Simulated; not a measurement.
**Geometry relaxation of Mo (part 1 of 2)**

Mo (2 atoms in the cell), computed with DFT PBE, scalar-relativistic, plane waves, PAW, no spin polarisation.

The structure derives from an entry of the Crystallography Open Database. It belongs to a series of runs on one base structure; here: film's bulk on the substrate's plane, third vector and atoms relaxed.

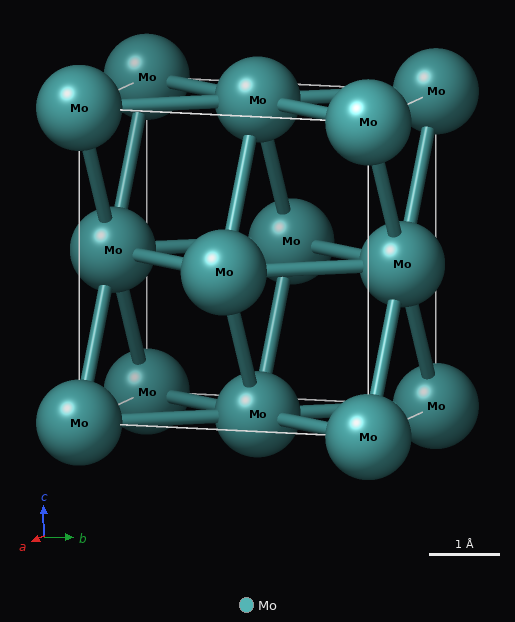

The structure as given in the input (ball-and-stick view of the cell 2 times as large as that of the calculation, set on its symmetry axes, seen slightly off an axis).

Input file
```yaml
crystal:
  lattice:
    - [3.0969355071, 0.0, 0.0]
    - [0.0, 4.3797281959, 0.0]
    - [-1.5484677535, 0.0, 2.2898692046]
  atoms:
    - { symbol: Mo, position: [0.0, 0.0, 0.0] }
    - { symbol: Mo, position: [0.5, 0.5, 0.0] }
basis:
  ecutwfc: 420
kpoints:
  mp_grid: { grid: [11, 8, 15] }
hamiltonian:
  xc: pbe
scf:
  occupations: { method: gaussian, width: 0.1 }
output:
  forces: true
  stress: true
  eigenvalues: true
relax:
  adjacent_minimum: "off"
  f_tol: 0.01
  max_steps: 50
  cell: { fix: [a, b, gamma], stress_tol: 0.1 }
```

Machine: 4 threads of Intel Xeon @ 2.70GHz, 189 GiB of memory available, shared host.

Launch command:
```bash
dft run input.yaml --threads 4 --pin off --max-ram 10240MiB --backend cpu --events-out ev --progress --plain --runs-dir out
```

The program's output
```
Warning: crystal.symmetry: narrowed to the stabiliser of the k-point mesh — unitary ops 16 → 8; excluded 8 operations that carry a point of the 11×8×15 mesh (shift [0, 0, 0]) off the mesh (the run samples exactly the mesh kpoints.mp_grid names, as under crystal.symmetry.detect: false, and its converged state has the mesh's symmetry, not the crystal's; ε∞, the Born charges and the force constants of a linear response (`dielectric:` by the response, `phonons.method: dfpt`) are averaged over those of the crystal's operations that the state keeps within a tolerance, where `mesh_tensors`, `unaveraged_element` or `gamma_mean_max_change_ev_ang2` stands beside them; a row that `dielectric.field_direction` solves alone is averaged likewise, with nothing beside; a Γ-centred mesh of equal divisions is mapped onto itself by every operation and keeps the whole group, as does a half-shifted one under kpoints.further_shifts: images)
Engine: dft, x86_64-unknown-linux-gnu
Pseudopotentials: kind: paw
Pseudopotential: Mo, paw, valence charge 14, recommended cutoff 420 eV (normal), Mo.paw
Functional definition: PBE
  parameter kappa = 0.804
  parameter beta = 0.06672455060314922
  exchange = pbe_x(kappa = kappa, mu = beta*pi^2/3)
  correlation = pbe_c(beta = beta)
Crystal: 2 atoms, lattice volume = 31.059 Å³
Basis set: ecut = 420 eV, 617 PW (Γ), exchange–correlation on 48×60×40 points (8 copies of the dense FFT grid, shifted against one another)
Bands: 18, of which v1, the nominal top of the filled ones, is band 14 counted from 1 (13 counted from 0)
Symmetry: 8 space group operations
k-points: 415 of 1320
Non-local potential: Mo, projectors of the file, l = 0: 3, l = 1: 2, l = 2: 2, l = 3: 1
PAW form: soft (Blöchl's): semilocal exchange-correlation on the pseudo side does not see the compensation charge
PAW one-centre angular grid: Mo, 590 points (default); XC on 64 Gauss nodes
Initial density: superposition of atomic densities (neutral atoms: chi_scale 0, normalization atom), corrected by the library's trained network
Initial wavefunctions: pseudopotential atomic-orbital guess
Functional: x = pbe(κ = 0.804, μ = 0.2195149727645171), c = pbe(β = 0.06672455060314922)
SCF iter   1: F=—  HF=-9912.005352 eV  |F-HF|=—  |Δ(HF+E_count)|=         —  Δρ=2.90e-3  dr2=1.43e-3  ethr=1.77e-3  ⟨swp⟩=5.2  Hψ=33380  notcnv=0
preconditioner: auto → none  [metal: Δε(μ)=0.001 eV  Ē_g=4.753 eV  σ=0.100 eV  W_gap=0.01  n_scr=6 (ndim 8)  ℏωp=23.1 eV  f_vac=0.000  D(μ)=1.24/eV (n_scr^D=6)  sad-step TF]
SCF iter   2: F=—  HF=-9912.005105 eV  |F-HF|=—  |Δ(HF+E_count)|=   2.47e-4  Δρ=1.75e-3  dr2=5.02e-4  ethr=5.10e-6  ⟨swp⟩=2.1  Hψ=13978  notcnv=0
SCF iter   3: F=—  HF=-9912.005063 eV  |F-HF|=—  |Δ(HF+E_count)|=   4.25e-5  Δρ=3.63e-4  dr2=3.28e-5  ethr=1.79e-6  ⟨swp⟩=1.2  Hψ=7913  notcnv=0
SCF iter   4: F=—  HF=-9912.005071 eV  |F-HF|=—  |Δ(HF+E_count)|=   8.61e-6  Δρ=1.28e-4  dr2=1.65e-6  ethr=1.17e-7  ⟨swp⟩=2.5  Hψ=12860  notcnv=0
SCF iter   5: F=—  HF=-9912.005072 eV  |F-HF|=—  |Δ(HF+E_count)|=   1.11e-6  Δρ=4.02e-5  dr2=3.63e-7  ethr=5.91e-9  ⟨swp⟩=2.0  Hψ=13253  notcnv=0
SCF iter   6: F=-9912.005072 eV  HF=-9912.005072 eV  |F-HF|=3.07e-8  |Δ(HF+E_count)|=   1.42e-7  Δρ=1.40e-5  dr2=3.59e-8  ethr=3.57e-10  ⟨swp⟩=4.3  Hψ=26289  notcnv=0
SCF 1 converged in 6 iterations: F = -9912.005072 eV  dr2 = 3.59e-8
  greatest PAW one-centre occupation: 0.998 electrons in one spin orbital (limit 2), on the Mo atom at site 1 (counted from 0), in its partial waves of l = 0
relax step   1: F+E_penalty+E_count = -9912.00507222 eV  Δ(F+E_penalty+E_count) = +0.000e0 eV  max|allowed force component| = 3.155e-30 eV/Å  Δτ_max = 0.0000 Å  P = +4.874 GPa  Ω = 31.059 Å³  fix = [a, b, gamma]  reactions: a +10.394, b +6.956 GPa  (6 SCF iters, dr2 threshold 1.00e-7 eV, accepted)
Crystal: 2 atoms, lattice volume = 30.583 Å³
Initial density: handed on by an earlier stage of this run
Initial wavefunctions: those handed on with the density
iter 1 solved again at ethr=1.51e-6 eV; its pass at ethr=3.10e-3 eV (dr2=4.23e-4 eV) is discarded
SCF iter   1: F=—  HF=-9912.003600 eV  |F-HF|=—  |Δ(HF+E_count)|=         —  Δρ=1.89e-3  dr2=4.32e-4  ethr=1.51e-6  ⟨swp⟩=2.1  Hψ=47709  notcnv=0
preconditioner: auto → none  [metal: Δε(μ)=0.014 eV  Ē_g=4.829 eV  σ=0.100 eV  W_gap=0.08  n_scr=6 (ndim 8)  ℏωp=23.3 eV  f_vac=0.000  D(μ)=1.19/eV (n_scr^D=6)]
SCF iter   2: F=—  HF=-9912.003612 eV  |F-HF|=—  |Δ(HF+E_count)|=   1.17e-5  Δρ=9.06e-4  dr2=8.16e-5  ethr=1.51e-6  ⟨swp⟩=1.0  Hψ=7475  notcnv=0
SCF iter   3: F=—  HF=-9912.003658 eV  |F-HF|=—  |Δ(HF+E_count)|=   4.59e-5  Δρ=9.00e-5  dr2=9.23e-7  ethr=2.91e-7  ⟨swp⟩=1.0  Hψ=7485  notcnv=0
iter 4 did not close the SCF: its close was put off for the readings that it lacked (scf_convergence_deferred on its scf_iter line)
SCF iter   4: F=-9912.003658 eV  HF=-9912.003658 eV  |F-HF|=4.51e-9  |Δ(HF+E_count)|=   4.96e-7  Δρ=1.61e-5  dr2=3.08e-8  ethr=3.30e-9  ⟨swp⟩=2.1  Hψ=12413  notcnv=0
iter 5 did not close the SCF: its close was put off for the readings that it lacked (scf_convergence_deferred on its scf_iter line)
SCF iter   5: F=-9912.003658 eV  HF=-9912.003658 eV  |F-HF|=3.29e-10  |Δ(HF+E_count)|=   2.24e-9  Δρ=4.29e-6  dr2=1.43e-9  ethr=1.10e-10  ⟨swp⟩=2.8  Hψ=13319  notcnv=0
SCF iter   6: F=-9912.003658 eV  HF=-9912.003658 eV  |F-HF|=1.46e-11  |Δ(HF+E_count)|=  5.51e-10  Δρ=3.56e-7  dr2=2.25e-11  ethr=5.10e-12  ⟨swp⟩=1.0  Hψ=22129  notcnv=0
the search or the solves at the SCF's close seem to have found levels that the self-consistency loop had missed (the run counts 1). By its estimate they hold under 1e-12 electrons; where the run keeps them, the occupations were computed again with them
SCF 2 converged in 6 iterations: F = -9912.003658 eV  dr2 = 2.25e-11
relax step   2: F+E_penalty+E_count = -9912.00365816 eV  Δ(F+E_penalty+E_count) = +1.414e-3 eV  max|allowed force component| = 3.944e-30 eV/Å  Δτ_max = 0.0000 Å  P = +9.094 GPa  Ω = 30.583 Å³  energy of the carried Pulay correction = +1.448e-4 eV  fix = [a, b, gamma]  (6 SCF iters, dr2 threshold 2.00e-7 eV, rejected (line search))
Crystal: 2 atoms, lattice volume = 30.866 Å³
iter 1 solved again at ethr=4.54e-7 eV; its pass at ethr=3.10e-3 eV (dr2=1.27e-4 eV) is discarded
SCF iter   1: F=—  HF=-9912.007046 eV  |F-HF|=—  |Δ(HF+E_count)|=         —  Δρ=1.10e-3  dr2=1.53e-4  ethr=4.54e-7  ⟨swp⟩=2.6  Hψ=47480  notcnv=0
preconditioner: auto → none  [metal: Δε(μ)=0.003 eV  Ē_g=4.780 eV  σ=0.100 eV  W_gap=0.01  n_scr=6 (ndim 8)  ℏωp=23.2 eV  f_vac=0.000  D(μ)=1.19/eV (n_scr^D=6)]
SCF iter   2: F=—  HF=-9912.007050 eV  |F-HF|=—  |Δ(HF+E_count)|=   3.93e-6  Δρ=5.28e-4  dr2=2.81e-5  ethr=4.54e-7  ⟨swp⟩=1.0  Hψ=7527  notcnv=0
SCF iter   3: F=—  HF=-9912.007082 eV  |F-HF|=—  |Δ(HF+E_count)|=   3.27e-5  Δρ=6.12e-5  dr2=5.11e-7  ethr=1.00e-7  ⟨swp⟩=1.0  Hψ=7504  notcnv=0
SCF iter   4: F=—  HF=-9912.007082 eV  |F-HF|=—  |Δ(HF+E_count)|=   1.65e-7  Δρ=1.03e-5  dr2=1.57e-8  ethr=1.82e-9  ⟨swp⟩=2.0  Hψ=12550  notcnv=0
SCF iter   5: F=—  HF=-9912.007082 eV  |F-HF|=—  |Δ(HF+E_count)|=  7.55e-10  Δρ=2.96e-6  dr2=6.25e-10  ethr=5.61e-11  ⟨swp⟩=2.8  Hψ=13426  notcnv=0
SCF iter   6: F=-9912.007082 eV  HF=-9912.007082 eV  |F-HF|=3.64e-12  |Δ(HF+E_count)|=  3.00e-10  Δρ=2.30e-7  dr2=4.83e-12  ethr=1.00e-12  ⟨swp⟩=4.0  Hψ=26000  notcnv=0
SCF 3 converged in 6 iterations: F = -9912.007082 eV  dr2 = 4.83e-12
relax step   3: F+E_penalty+E_count = -9912.00708222 eV  Δ(F+E_penalty+E_count) = -2.010e-3 eV  max|allowed force component| = 1.183e-30 eV/Å  Δτ_max = 0.0000 Å  P = +6.532 GPa  Ω = 30.866 Å³  energy of the carried Pulay correction = +5.855e-5 eV  fix = [a, b, gamma]  reactions: a +11.352, b +8.307 GPa  (6 SCF iters, accepted)
Crystal: 2 atoms, lattice volume = 30.862 Å³
iter 1 solved again at ethr=9.16e-9 eV; its pass at ethr=3.10e-3 eV (dr2=2.57e-6 eV) is discarded
SCF iter   1: F=—  HF=-9912.007079 eV  |F-HF|=—  |Δ(HF+E_count)|=         —  Δρ=1.49e-4  dr2=2.58e-6  ethr=9.16e-9  ⟨swp⟩=3.5  Hψ=45398  notcnv=0
preconditioner: auto → none  [metal: Δε(μ)=0.003 eV  Ē_g=4.781 eV  σ=0.100 eV  W_gap=0.02  n_scr=6 (ndim 8)  ℏωp=23.2 eV  f_vac=0.000  D(μ)=1.18/eV (n_scr^D=6)]
SCF iter   2: F=—  HF=-9912.007104 eV  |F-HF|=—  |Δ(HF+E_count)|=   2.49e-5  Δρ=6.94e-5  dr2=4.49e-7  ethr=9.16e-9  ⟨swp⟩=1.0  Hψ=7475  notcnv=0
iter 3 did not close the SCF: its close was put off for the readings that it lacked (scf_convergence_deferred on its scf_iter line)
SCF iter   3: F=-9912.007104 eV  HF=-9912.007104 eV  |F-HF|=1.50e-9  |Δ(HF+E_count)|=   3.94e-8  Δρ=7.70e-6  dr2=5.13e-9  ethr=1.60e-9  ⟨swp⟩=1.0  Hψ=7471  notcnv=0
iter 4 did not close the SCF: its close was put off for the readings that it lacked (scf_convergence_deferred on its scf_iter line)
SCF iter   4: F=-9912.007104 eV  HF=-9912.007104 eV  |F-HF|=9.09e-12  |Δ(HF+E_count)|=   2.40e-9  Δρ=7.15e-7  dr2=5.71e-11  ethr=1.83e-11  ⟨swp⟩=2.4  Hψ=11566  notcnv=0
iter 5 did not close the SCF: its close was put off for the readings that it lacked (scf_convergence_deferred on its scf_iter line)
SCF iter   5: F=-9912.007104 eV  HF=-9912.007104 eV  |F-HF|=0.00e0  |Δ(HF+E_count)|=  1.82e-11  Δρ=9.76e-8  dr2=1.63e-12  ethr=1.00e-12  ⟨swp⟩=1.2  Hψ=7947  notcnv=0
SCF iter   6: F=-9912.007104 eV  HF=-9912.007104 eV  |F-HF|=1.82e-12  |Δ(HF+E_count)|=  1.82e-12  Δρ=2.16e-8  dr2=1.25e-13  ethr=1.00e-12  ⟨swp⟩=1.0  Hψ=16600  notcnv=0
SCF 4 converged in 6 iterations: F = -9912.007104 eV  dr2 = 1.25e-13
relax step   4: F+E_penalty+E_count = -9912.00710427 eV  Δ(F+E_penalty+E_count) = -2.205e-5 eV  max|allowed force component| = 7.889e-31 eV/Å  Δτ_max = 0.0000 Å  P = +6.564 GPa  Ω = 30.862 Å³  energy of the carried Pulay correction = +5.979e-5 eV  fix = [a, b, gamma]  reactions: a +11.361, b +8.331 GPa  (6 SCF iters, dr2 threshold 8.07e-8 eV, accepted)
Initial wavefunctions: pseudopotential atomic-orbital guess (no wavefunctions were taken with the density)
iter 1 solved again at ethr=4.60e-8 eV; its pass at ethr=3.10e-3 eV (dr2=1.29e-5 eV) is discarded
SCF iter   1: F=—  HF=-9912.007017 eV  |F-HF|=—  |Δ(HF+E_count)|=         —  Δρ=2.06e-5  dr2=1.82e-8  ethr=4.60e-8  ⟨swp⟩=3.1  Hψ=54016  notcnv=0
SCF iter   2: F=—  HF=-9912.007042 eV  |F-HF|=—  |Δ(HF+E_count)|=   2.53e-5  Δρ=9.88e-6  dr2=3.79e-9  ethr=6.49e-11  ⟨swp⟩=2.2  Hψ=13161  notcnv=0
iter 3 did not close the SCF: its close was put off for the readings that it lacked (scf_convergence_deferred on its scf_iter line)
SCF iter   3: F=-9912.007042 eV  HF=-9912.007042 eV  |F-HF|=4.55e-11  |Δ(HF+E_count)|=   3.30e-9  Δρ=8.08e-7  dr2=4.43e-11  ethr=1.36e-11  ⟨swp⟩=2.1  Hψ=12892  notcnv=0
iter 4 did not close the SCF: its close was put off for the readings that it lacked (scf_convergence_deferred on its scf_iter line)
SCF iter   4: F=-9912.007042 eV  HF=-9912.007042 eV  |F-HF|=1.82e-12  |Δ(HF+E_count)|=  4.73e-11  Δρ=2.11e-7  dr2=3.24e-12  ethr=1.00e-12  ⟨swp⟩=1.0  Hψ=7470  notcnv=0
iter 5 did not close the SCF: its close was put off for the readings that it lacked (scf_convergence_deferred on its scf_iter line)
SCF iter   5: F=-9912.007042 eV  HF=-9912.007042 eV  |F-HF|=0.00e0  |Δ(HF+E_count)|=  1.82e-12  Δρ=2.51e-8  dr2=1.21e-13  ethr=1.00e-12  ⟨swp⟩=1.0  Hψ=7470  notcnv=0
iter 6 did not close the SCF: its close was put off for the readings that it lacked (scf_convergence_deferred on its scf_iter line)
SCF iter   6: F=-9912.007042 eV  HF=-9912.007042 eV  |F-HF|=0.00e0  |Δ(HF+E_count)|=    0.00e0  Δρ=4.92e-9  dr2=2.17e-15  ethr=1.00e-12  ⟨swp⟩=1.0  Hψ=7470  notcnv=0
SCF iter   7: F=-9912.007042 eV  HF=-9912.007042 eV  |F-HF|=5.46e-12  |Δ(HF+E_count)|=  1.82e-12  Δρ=1.60e-9  dr2=2.94e-16  ethr=1.00e-12  ⟨swp⟩=1.0  Hψ=16600  notcnv=0
SCF 5 converged in 7 iterations: F = -9912.007042 eV  dr2 = 2.94e-16
relax step   5: F+E_penalty+E_count = -9912.00704246 eV  Δ(F+E_penalty+E_count) = +6.181e-5 eV  max|allowed force component| = 7.889e-31 eV/Å  Δτ_max = 0.0000 Å  P = +6.565 GPa  Ω = 30.862 Å³  fix = [a, b, gamma]  reactions: a +11.363, b +8.332 GPa  stress off target by 4.82e-4 GPa on what of the cell is left free  SCF on the basis re-selected at this cell (its energy is not comparable with the rows above)  (7 SCF iters)
```
